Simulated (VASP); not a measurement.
# Electron bands of Zn

Zinc (Zn) (space group P6₃/mmc, No. 194); a = 2.592 Å and c = 4.811 Å. These bands were taken from an r²SCAN calculation by VASP (17 × 17 × 8 k-points). Zero is the Fermi level.

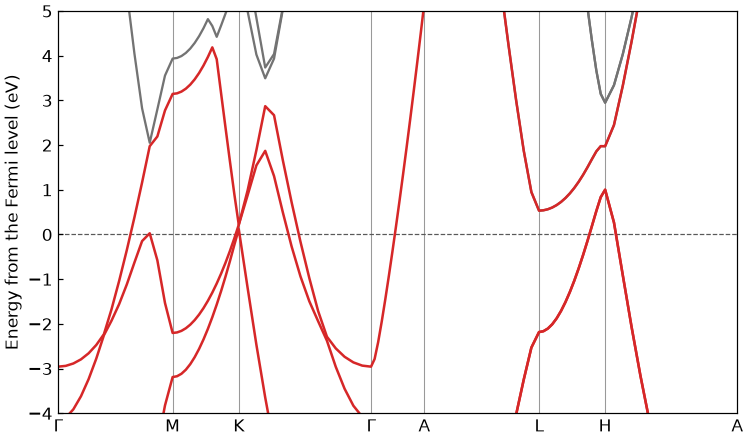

Three bands cross the Fermi level on these lines, so there is no gap. The lowest of them runs from −7.54 eV at A to 1.00 eV at H. Another, higher up, runs from −7.54 eV at A to 1.87 eV between K and Γ (about 20 % of the way from K).

Run time: 1.7 min on 2 MPI ranks of Intel Xeon 6975P-C (Granite Rapids), shared host (VASP, SCF and bands, r2SCAN, Zn, 2 atoms, k-mesh 17×17×8, cutoff 400 eV).
